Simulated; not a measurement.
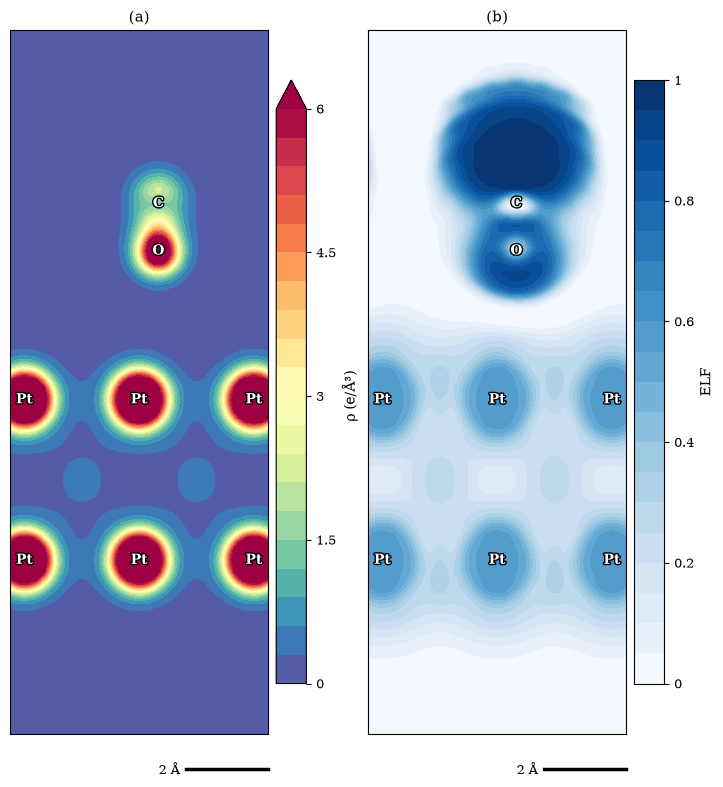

The picture shows: Pt$_{12}$CO (slab). (a) valence electron density; (b) electron localisation function on the (100) plane of the calculation cell, a cut from vacuum to vacuum.

Not relaxed (largest force 1.6 eV/Å); PAW files of the earlier set (soft_1).

Level of theory: DFT PBE+D3(BJ), scalar-relativistic, plane waves, PAW.

**What does the map show?**

The plane passes through Pt, O and C nuclei.
C–O (1.15 Å): the density is about 4 e/Å³ at the midpoint; the ELF peaks at about 0.85 between the atoms.
Pt–Pt (2.78 Å): the density is about 0.36 e/Å³ at the midpoint; the ELF is about 0.30 at the midpoint; no localised pair shows between them.
The density dies away to nearly zero in the vacuum.
The ELF also peaks beside O, away from the bonds: lone-pair regions.
The features right at Pt lie inside the PAW spheres, where the map follows smoothed inner orbitals and isn't to be read closely.

Time and hardware: the PBE+D3(BJ) single point behind this (14 atoms in its input) took 70 s of wall time on 4 threads of Arm Neoverse N1, with a peak memory of 2.2 GiB. The host was shared, so the time is rough. The program was a development build.
